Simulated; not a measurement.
**C3H9O3Sc: a spread of methods and bases**

Aim: run C3H9O3Sc under a spread of inputs, and see what each costs and gives.

The runs use an electronic-structure code, Gaussian basis; the settings change from run to run.

## Step 1: The geometry

An earlier PBE0-D4 in a triple-zeta def2 set relaxation fixed the geometry.

16 atoms, charge 0, spin multiplicity 1.

Atoms are counted from 1 here; the program's logs count them from 0.

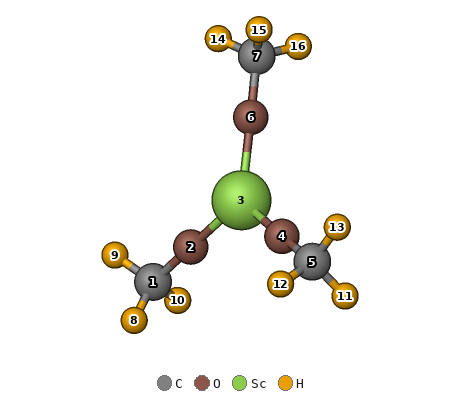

The geometry (carbon grey, oxygen brown, scandium green, hydrogen amber); atoms are numbered from 1 in the order of the file.

## Step 2: HSE06/cc-pVDZ

This run has atoms shaken by 0.03 Å.

in.yaml reads:

```yaml
crystal:
  periodic: [false, false, false]
  atoms:
    - {symbol: C, position_ang: [-2.923638, 1.435341, 0.360407]}
    - {symbol: O, position_ang: [-1.643701, 0.801755, 0.178491]}
    - {symbol: Sc, position_ang: [0.025196, -0.014449, -0.053005]}
    - {symbol: O, position_ang: [0.168866, -1.888335, 0.252469]}
    - {symbol: C, position_ang: [0.393276, -3.179102, 0.441144]}
    - {symbol: O, position_ang: [1.467174, 1.047095, -0.499234]}
    - {symbol: C, position_ang: [2.661787, 1.809360, -0.818400]}
    - {symbol: H, position_ang: [-3.522448, 0.847825, 1.105619]}
    - {symbol: H, position_ang: [-2.807919, 2.427067, 0.749497]}
    - {symbol: H, position_ang: [-3.465463, 1.440928, -0.550048]}
    - {symbol: H, position_ang: [-0.234896, -3.799736, -0.298584]}
    - {symbol: H, position_ang: [0.058383, -3.493359, 1.434784]}
    - {symbol: H, position_ang: [1.379592, -3.487592, 0.301607]}
    - {symbol: H, position_ang: [2.408239, 2.856973, -0.520147]}
    - {symbol: H, position_ang: [3.490916, 1.471808, -0.265532]}
    - {symbol: H, position_ang: [2.807096, 1.756442, -1.905242]}
basis:
  gaussian: {orbitals: cc-pVDZ}
hamiltonian: {xc: {name: HSE06}}
output: {forces: true}
```

Run with:

```
$ dft run in.yaml --threads 2 --pin off --events-out ev --progress --plain --max-ram 32768MiB --backend cpu
```

Log (excerpt; [...] marks lines left out):

```text
Functional definition: HSE06
  name "HSE06"
  cite "Heyd, Scuseria & Ernzerhof, J. Chem. Phys. 118, 8207 (2003) doi:10.1063/1.1564060"
  cite "Krukau, Vydrov, Izmaylov & Scuseria, J. Chem. Phys. 125, 224106 (2006) doi:10.1063/1.2404663"
  cite "Heyd & Scuseria, J. Chem. Phys. 120, 7274 (2004) doi:10.1063/1.1668634"
  cite "Ernzerhof & Perdew, J. Chem. Phys. 109, 3313 (1998) doi:10.1063/1.476928"
  cite "Perdew, Burke & Ernzerhof, Phys. Rev. Lett. 77, 3865 (1996) doi:10.1103/PhysRevLett.77.3865"
  parent pbe
[...]
  # The whole range is PBE's own exchange, as in plane waves. The composition of these papers is wPBEh.
[...]
1618 factors; integrals over basis functions are off by at most 1.3e-3 eV
151 factors; integrals over basis functions are off by at most 5.2e-7 eV
[...]
mean field -30087.38321905 eV, -1105.6909393392 hartree, gradient 3.6e-5 eV, S^2 0.000000; 0 other end points of the search recorded, 0 dependent functions left out
[...]
reference -30087.38329951 eV, -1105.6909422961 hartree; 36, 36 occupied and 136, 136 virtual orbitals, 1618 factors
Total energy: -30087.38329951 eV, -1105.6909422961 hartree
Atom 0 at    -2.923638     1.435341     0.360407 Å, force     1.682599    -2.262256     1.363150 eV/Å
Atom 1 at    -1.643701     0.801755     0.178491 Å, force    -1.191126     0.682056     0.097887 eV/Å
Atom 2 at     0.025196    -0.014449    -0.053005 Å, force    -0.551506    -0.576749     0.238275 eV/Å
Atom 3 at     0.168866    -1.888335     0.252469 Å, force    -0.074797     3.312473    -0.517659 eV/Å
Atom 4 at     0.393276    -3.179102     0.441144 Å, force    -2.949988    -2.272399    -0.541593 eV/Å
Atom 5 at     1.467174     1.047095    -0.499234 Å, force     1.785081     0.577558    -0.356782 eV/Å
Atom 6 at     2.661787     1.809360    -0.818400 Å, force    -3.820307     0.513507    -0.211215 eV/Å
Atom 7 at    -3.522448     0.847825     1.105619 Å, force     0.255085     0.285005    -0.346353 eV/Å
Atom 8 at    -2.807919     2.427067     0.749497 Å, force     0.162710     1.079325     0.259784 eV/Å
Atom 9 at    -3.465463     1.440928    -0.550048 Å, force    -0.744421     0.136323    -1.410366 eV/Å
Atom 10 at    -0.234896    -3.799736    -0.298584 Å, force     0.614489     0.370147     0.729818 eV/Å
Atom 11 at     0.058383    -3.493359     1.434784 Å, force    -0.008262    -0.318353     0.473578 eV/Å
Atom 12 at     1.379592    -3.487592     0.301607 Å, force     2.466411    -0.576853    -0.255336 eV/Å
Atom 13 at     2.408239     2.856973    -0.520147 Å, force     0.542316    -0.297203    -0.313144 eV/Å
Atom 14 at     3.490916     1.471808    -0.265532 Å, force     1.497085    -0.711700     0.824619 eV/Å
Atom 15 at     2.807096     1.756442    -1.905242 Å, force     0.334631     0.059119    -0.034663 eV/Å
Dipole moment:     0.102013     0.179955    -0.058829 e Å
```

It took 8 s on 2 threads of AMD EPYC 7R13, shared host; peak memory 0.56 GiB.

Largest force 3.860 eV/Å, dipole 1.03 D.

## Step 3: B3LYP5/cc-pVTZ

This run has atoms shaken by 0.15 Å.

in.yaml reads:

```yaml
crystal:
  periodic: [false, false, false]
  atoms:
    - {symbol: C, position_ang: [-2.666093, 1.271657, 0.521210]}
    - {symbol: O, position_ang: [-2.163789, 0.678282, 0.192141]}
    - {symbol: Sc, position_ang: [0.099807, 0.090984, 0.159975]}
    - {symbol: O, position_ang: [0.096924, -1.894689, 0.338317]}
    - {symbol: C, position_ang: [0.208535, -3.035041, 0.082675]}
    - {symbol: O, position_ang: [1.550391, 1.218558, -0.597251]}
    - {symbol: C, position_ang: [2.790906, 1.711481, -0.713293]}
    - {symbol: H, position_ang: [-3.807334, 0.803854, 1.136220]}
    - {symbol: H, position_ang: [-2.892074, 2.217268, 0.594377]}
    - {symbol: H, position_ang: [-3.481080, 1.583905, -0.685249]}
    - {symbol: H, position_ang: [-0.148259, -3.578031, -0.432625]}
    - {symbol: H, position_ang: [-0.150884, -3.463810, 1.551684]}
    - {symbol: H, position_ang: [1.587347, -3.276368, 0.330581]}
    - {symbol: H, position_ang: [2.242197, 2.725015, -0.457705]}
    - {symbol: H, position_ang: [3.530778, 1.634869, -0.161853]}
    - {symbol: H, position_ang: [2.823641, 1.705652, -1.825984]}
basis:
  gaussian: {orbitals: cc-pVTZ}
hamiltonian: {xc: {name: B3LYP5}}
```

Run with:

```
$ dft run in.yaml --threads 2 --pin off --events-out ev --progress --plain --max-ram 32768MiB --backend cuda --devices 0, --max-vram 18GiB
```

Log (excerpt; [...] marks lines left out):

```text
Functional definition: B3LYP5
  name "B3LYP5"
  cite "Stephens, Devlin, Chabalowski & Frisch, J. Phys. Chem. 98, 11623 (1994) doi:10.1021/j100096a001"
  cite "Becke, Phys. Rev. A 38, 3098 (1988) doi:10.1103/PhysRevA.38.3098"
  cite "Lee, Yang & Parr, Phys. Rev. B 37, 785 (1988) doi:10.1103/PhysRevB.37.785"
  cite "Vosko, Wilk & Nusair, Can. J. Phys. 58, 1200 (1980) doi:10.1139/p80-159"
[...]
2071 factors; their error is unknown
[...]
mean field -30071.18770796 eV, -1105.0957652844 hartree, gradient 1.4e-5 eV, S^2 0.000000; 3 other end points of the search recorded, 0 dependent functions left out
reference -30071.18811513 eV, -1105.0957802476 hartree; 36, 36 occupied and 338, 338 virtual orbitals, 2071 factors
Total energy: -30071.18811513 eV, -1105.0957802476 hartree
```

Wall time 9 s (1 × H100 (card shared with other runs) with 2 threads of AMD EPYC 7R13, shared host); peak host memory 0.9 GiB.

## Step 4: CAM-B3LYP/def2-SVP

Options: D3(BJ) dispersion, relativity set to none.

in.yaml reads:

```yaml
crystal:
  periodic: [false, false, false]
  atoms:
    - {symbol: C, position_ang: [-2.905255, 1.417769, 0.397689]}
    - {symbol: O, position_ang: [-1.672416, 0.818996, 0.213192]}
    - {symbol: Sc, position_ang: [-0.007994, -0.005082, -0.017393]}
    - {symbol: O, position_ang: [0.165494, -1.851769, 0.232247]}
    - {symbol: C, position_ang: [0.324667, -3.213540, 0.413178]}
    - {symbol: O, position_ang: [1.488158, 1.021213, -0.475841]}
    - {symbol: C, position_ang: [2.584344, 1.797962, -0.803974]}
    - {symbol: H, position_ang: [-3.518766, 0.855630, 1.113652]}
    - {symbol: H, position_ang: [-2.797901, 2.441868, 0.778011]}
    - {symbol: H, position_ang: [-3.463150, 1.471876, -0.545958]}
    - {symbol: H, position_ang: [-0.261167, -3.781398, -0.321022]}
    - {symbol: H, position_ang: [-0.010097, -3.522299, 1.411850]}
    - {symbol: H, position_ang: [1.375613, -3.511655, 0.304969]}
    - {symbol: H, position_ang: [2.425063, 2.849284, -0.531225]}
    - {symbol: H, position_ang: [3.487861, 1.449592, -0.287069]}
    - {symbol: H, position_ang: [2.785557, 1.761523, -1.882306]}
basis:
  gaussian: {orbitals: def2-SVP}
hamiltonian: {xc: {name: CAM-B3LYP}, dispersion: d3bj, pseudopotentials: {relativity: none}}
output: {forces: true}
```

Run with:

```
$ dft run in.yaml --threads 2 --pin off --events-out ev --progress --plain --max-ram 32768MiB --backend cpu
```

Log (excerpt; [...] marks lines left out):

```text
Functional definition: CAM-B3LYP
  name "CAM-B3LYP"
  cite "Yanai, Tew & Handy, Chem. Phys. Lett. 393, 51 (2004) doi:10.1016/j.cplett.2004.06.011"
  cite "Iikura, Tsuneda, Yanai & Hirao, J. Chem. Phys. 115, 3540 (2001) doi:10.1063/1.1383587"
  cite "Becke, Phys. Rev. A 38, 3098 (1988) doi:10.1103/PhysRevA.38.3098"
  cite "Lee, Yang & Parr, Phys. Rev. B 37, 785 (1988) doi:10.1103/PhysRevB.37.785"
  cite "Vosko, Wilk & Nusair, Can. J. Phys. 58, 1200 (1980) doi:10.1139/p80-159"
[...]
  # Exact exchange under (alpha + beta erf(omega r))/r, Becke's under what is left of 1/r.
[...]
1637 factors; integrals over basis functions are off by at most 1.5e-3 eV
439 factors; integrals over basis functions are off by at most 6.1e-6 eV
[...]
Atom 6 at     2.584344     1.797962    -0.803974 Å, force    -0.334759    -0.235952     0.102513 eV/Å
Atom 7 at    -3.518766     0.855630     1.113652 Å, force    -0.193901    -0.105281     0.175052 eV/Å
Atom 8 at    -2.797901     2.441868     0.778011 Å, force    -0.026591     0.263018     0.097069 eV/Å
Atom 9 at    -3.463150     1.471876    -0.545958 Å, force    -0.177020     0.035707    -0.213223 eV/Å
Atom 10 at    -0.261167    -3.781398    -0.321022 Å, force    -0.129958    -0.186297    -0.164223 eV/Å
Atom 11 at    -0.010097    -3.522299     1.411850 Å, force    -0.070789    -0.126597     0.240131 eV/Å
Atom 12 at     1.375613    -3.511655     0.304969 Å, force     0.251950    -0.127450    -0.017213 eV/Å
Atom 13 at     2.425063     2.849284    -0.531225 Å, force     0.009433     0.276727     0.050688 eV/Å
Atom 14 at     3.487861     1.449592    -0.287069 Å, force     0.255099    -0.048280     0.107118 eV/Å
Atom 15 at     2.785557     1.761523    -1.882306 Å, force     0.089345     0.020761    -0.264270 eV/Å
Dipole moment:     0.000191    -0.000028    -0.007735 e Å
```

It took 5.5 s on 2 threads of AMD EPYC 7R13, shared host; peak memory 0.55 GiB.

Largest force 0.422 eV/Å, dipole 0.04 D.

## Step 5: revPBE0/def2-SVPD

This run has coordinates scaled by 1.12.

in.yaml reads:

```yaml
crystal:
  periodic: [false, false, false]
  atoms:
    - {symbol: C, position_ang: [-3.253886, 1.587901, 0.445412]}
    - {symbol: O, position_ang: [-1.873106, 0.917276, 0.238775]}
    - {symbol: Sc, position_ang: [-0.008954, -0.005692, -0.019480]}
    - {symbol: O, position_ang: [0.185353, -2.073982, 0.260117]}
    - {symbol: C, position_ang: [0.363627, -3.599165, 0.462760]}
    - {symbol: O, position_ang: [1.666736, 1.143759, -0.532942]}
    - {symbol: C, position_ang: [2.894465, 2.013718, -0.900451]}
    - {symbol: H, position_ang: [-3.941018, 0.958305, 1.247290]}
    - {symbol: H, position_ang: [-3.133649, 2.734893, 0.871372]}
    - {symbol: H, position_ang: [-3.878728, 1.648501, -0.611473]}
    - {symbol: H, position_ang: [-0.292507, -4.235165, -0.359545]}
    - {symbol: H, position_ang: [-0.011309, -3.944975, 1.581272]}
    - {symbol: H, position_ang: [1.540687, -3.933054, 0.341565]}
    - {symbol: H, position_ang: [2.716070, 3.191198, -0.594972]}
    - {symbol: H, position_ang: [3.906404, 1.623543, -0.321518]}
    - {symbol: H, position_ang: [3.119824, 1.972906, -2.108183]}
basis:
  gaussian: {orbitals: def2-SVPD}
hamiltonian: {xc: {name: revPBE0}}
output: {forces: true}
```

The command is unchanged.

Log (excerpt; [...] marks lines left out):

```text
Functional definition: revPBE0
  name "revPBE0"
  cite "Zhang & Yang, Phys. Rev. Lett. 80, 890 (1998) doi:10.1103/PhysRevLett.80.890"
  cite "Adamo & Barone, J. Chem. Phys. 110, 6158 (1999) doi:10.1063/1.478522"
  cite "Perdew, Burke & Ernzerhof, Phys. Rev. Lett. 77, 3865 (1996) doi:10.1103/PhysRevLett.77.3865"
[...]
2359 factors; integrals over basis functions are off by at most 1.3e-3 eV
[...]
mean field -30082.56994780 eV, -1105.5140548834 hartree, gradient 1.1e-5 eV, S^2 0.000000; 0 other end points of the search recorded, 0 dependent functions left out
[...]
reference -30082.57001668 eV, -1105.5140574148 hartree; 36, 36 occupied and 199, 199 virtual orbitals, 2359 factors
Total energy: -30082.57001668 eV, -1105.5140574148 hartree
Atom 0 at    -3.253886     1.587901     0.445412 Å, force     0.427605    -0.216098    -0.083788 eV/Å
[...]
Atom 6 at     2.894465     2.013718    -0.900451 Å, force    -0.388371    -0.277162     0.097098 eV/Å
Atom 7 at    -3.941018     0.958305     1.247290 Å, force     1.897656     1.417866    -1.978378 eV/Å
Atom 8 at    -3.133649     2.734893     0.871372 Å, force    -0.060966    -2.896557    -1.065634 eV/Å
Atom 9 at    -3.878728     1.648501    -0.611473 Å, force     1.744212    -0.257903     2.530648 eV/Å
Atom 10 at    -0.292507    -4.235165    -0.359545 Å, force     1.564471     1.796437     1.960440 eV/Å
Atom 11 at    -0.011309    -3.944975     1.581272 Å, force     0.882996     1.092960    -2.747099 eV/Å
Atom 12 at     1.540687    -3.933054     0.341565 Å, force    -2.885609     1.063193     0.261019 eV/Å
Atom 13 at     2.716070     3.191198    -0.594972 Å, force     0.230175    -3.002241    -0.678223 eV/Å
Atom 14 at     3.906404     1.623543    -0.321518 Å, force    -2.661652     0.803464    -1.341415 eV/Å
Atom 15 at     3.119824     1.972906    -2.108183 Å, force    -0.749913    -0.044327     2.991468 eV/Å
Dipole moment:     0.000955     0.000378    -0.007043 e Å
```

Run time: 11 s. Hardware: 2 threads of AMD EPYC 7R13, shared host; peak memory 0.89 GiB.

Largest force 3.087 eV/Å, dipole 0.03 D.

## Step 6: r2SCANh/aug-cc-pVDZ

This run has coordinates scaled by 1.25, a point charge of -1.00 e beside it, D3(BJ) dispersion, the search for lower states set to light.

in.yaml reads:

```yaml
crystal:
  periodic: [false, false, false]
  atoms:
    - {symbol: C, position_ang: [-3.631569, 1.772211, 0.497112]}
    - {symbol: O, position_ang: [-2.090520, 1.023745, 0.266490]}
    - {symbol: Sc, position_ang: [-0.009993, -0.006352, -0.021741]}
    - {symbol: O, position_ang: [0.206867, -2.314712, 0.290309]}
    - {symbol: C, position_ang: [0.405833, -4.016925, 0.516473]}
    - {symbol: O, position_ang: [1.860197, 1.276516, -0.594801]}
    - {symbol: C, position_ang: [3.230430, 2.247453, -1.004967]}
    - {symbol: H, position_ang: [-4.398458, 1.069537, 1.392065]}
    - {symbol: H, position_ang: [-3.497376, 3.052336, 0.972513]}
    - {symbol: H, position_ang: [-4.328937, 1.839845, -0.682448]}
    - {symbol: H, position_ang: [-0.326458, -4.726747, -0.401278]}
    - {symbol: H, position_ang: [-0.012621, -4.402874, 1.764812]}
    - {symbol: H, position_ang: [1.719517, -4.389569, 0.381211]}
    - {symbol: H, position_ang: [3.031329, 3.561605, -0.664031]}
    - {symbol: H, position_ang: [4.359826, 1.811990, -0.358837]}
    - {symbol: H, position_ang: [3.481947, 2.201904, -2.352883]}
basis:
  gaussian: {orbitals: aug-cc-pVDZ, point_charges: [{charge: -1.00, position_ang: [8.730, -0.350, 0.459]}]}
hamiltonian: {xc: {name: r2SCANh}, dispersion: d3bj}
scf: {lower_state_search: light}
```

Run with:

```
$ dft run in.yaml --threads 2 --pin off --events-out ev --progress --plain --max-ram 32768MiB --backend cuda --devices 0, --max-vram 18GiB
```

Log (excerpt; [...] marks lines left out):

```text
Warning: the engine holds no damping parameters fitted to this dispersion correction and functional, so the run takes those fitted to r2scanh beside the three-body term, which d3bj leaves out (hamiltonian.dispersion, under Limitations)
Functional definition: r2SCANh
  name "r2SCANh"
  cite "Bursch, Neugebauer, Ehlert & Grimme, J. Chem. Phys. 156, 134105 (2022) doi:10.1063/5.0086040"
  cite "Furness, Kaplan, Ning, Perdew & Sun, J. Phys. Chem. Lett. 11, 8208 (2020) doi:10.1021/acs.jpclett.0c02405"
  cite "Furness, Kaplan, Ning, Perdew & Sun, J. Phys. Chem. Lett. 11, 9248 (2020) doi:10.1021/acs.jpclett.0c03077"
  parent r2scan
[...]
2333 factors; their error is unknown
[...]
mean field -30082.90587736 eV, -1105.5264000669 hartree, gradient 1.6e-5 eV, S^2 0.000000; 0 other end points of the search recorded, 0 dependent functions left out
reference -30082.90592663 eV, -1105.5264018775 hartree; 36, 36 occupied and 242, 242 virtual orbitals, 2333 factors
Total energy: -30082.98288486 eV, -1105.5292300406 hartree
```

It took 5.5 s on 1 × H100 (card shared with other runs) with 2 threads of AMD EPYC 7R13, shared host; peak host memory 0.91 GiB.

## Step 7: PBE0-DH/6-31G*

Options: finite nuclei, the search for lower states set to full.

in.yaml reads:

```yaml
crystal:
  periodic: [false, false, false]
  atoms:
    - {symbol: C, position_ang: [-2.905255, 1.417769, 0.397689]}
    - {symbol: O, position_ang: [-1.672416, 0.818996, 0.213192]}
    - {symbol: Sc, position_ang: [-0.007994, -0.005082, -0.017393]}
    - {symbol: O, position_ang: [0.165494, -1.851769, 0.232247]}
    - {symbol: C, position_ang: [0.324667, -3.213540, 0.413178]}
    - {symbol: O, position_ang: [1.488158, 1.021213, -0.475841]}
    - {symbol: C, position_ang: [2.584344, 1.797962, -0.803974]}
    - {symbol: H, position_ang: [-3.518766, 0.855630, 1.113652]}
    - {symbol: H, position_ang: [-2.797901, 2.441868, 0.778011]}
    - {symbol: H, position_ang: [-3.463150, 1.471876, -0.545958]}
    - {symbol: H, position_ang: [-0.261167, -3.781398, -0.321022]}
    - {symbol: H, position_ang: [-0.010097, -3.522299, 1.411850]}
    - {symbol: H, position_ang: [1.375613, -3.511655, 0.304969]}
    - {symbol: H, position_ang: [2.425063, 2.849284, -0.531225]}
    - {symbol: H, position_ang: [3.487861, 1.449592, -0.287069]}
    - {symbol: H, position_ang: [2.785557, 1.761523, -1.882306]}
basis:
  gaussian: {orbitals: "6-31G*", nuclear_model: gaussian}
hamiltonian: {xc: {name: PBE0-DH}}
scf: {lower_state_search: full}
output: {forces: true}
```

Run with:

```
$ dft run in.yaml --threads 2 --pin off --events-out ev --progress --plain --max-ram 32768MiB --backend cpu
```

Log (excerpt; [...] marks lines left out):

```text
Functional definition: PBE0-DH
  name "PBE0-DH"
  cite "Brémond & Adamo, J. Chem. Phys. 135, 024106 (2011) doi:10.1063/1.3604569"
  cite "Perdew, Burke & Ernzerhof, Phys. Rev. Lett. 77, 3865 (1996) doi:10.1103/PhysRevLett.77.3865"
[...]
1460 factors; integrals over basis functions are off by at most 1.0e-3 eV
[...]
mean field -30078.85597079 eV, -1105.3775687456 hartree, gradient 8.4e-6 eV, S^2 0.000000; 3 other end points of the search recorded, 0 dependent functions left out
11 core orbitals not correlated: weight in the atoms' cores, before any rotation towards them, 1.000 or more for the frozen orbitals, at most 0.000 for the correlated occupied ones
reference -30078.85600054 eV, -1105.3775698391 hartree; 25, 25 occupied and 108, 108 virtual orbitals, 1460 factors
second order -40.23420215 eV of doubles, -0.00000000 eV of singles
[...]
Atom 6 at     2.584344     1.797962    -0.803974 Å, force    -0.043345    -0.030194     0.011795 eV/Å
Atom 7 at    -3.518766     0.855630     1.113652 Å, force     0.046219     0.032383    -0.042619 eV/Å
Atom 8 at    -2.797901     2.441868     0.778011 Å, force     0.000862    -0.067393    -0.021504 eV/Å
Atom 9 at    -3.463150     1.471876    -0.545958 Å, force     0.041208    -0.007546     0.052099 eV/Å
Atom 10 at    -0.261167    -3.781398    -0.321022 Å, force     0.034824     0.042378     0.040058 eV/Å
Atom 11 at    -0.010097    -3.522299     1.411850 Å, force     0.021455     0.027540    -0.058880 eV/Å
Atom 12 at     1.375613    -3.511655     0.304969 Å, force    -0.065653     0.026237     0.006283 eV/Å
Atom 13 at     2.425063     2.849284    -0.531225 Å, force     0.004393    -0.070152    -0.012198 eV/Å
Atom 14 at     3.487861     1.449592    -0.287069 Å, force    -0.062700     0.018388    -0.027103 eV/Å
Atom 15 at     2.785557     1.761523    -1.882306 Å, force    -0.019694    -0.003754     0.063688 eV/Å
Dipole moment:     0.001355     0.000614    -0.005943 e Å
```

It took 17 s on 2 threads of AMD EPYC 7R13, shared host; peak memory 0.58 GiB.

Largest force 0.285 eV/Å, dipole 0.03 D.

(Continued in part 2 of 2.)
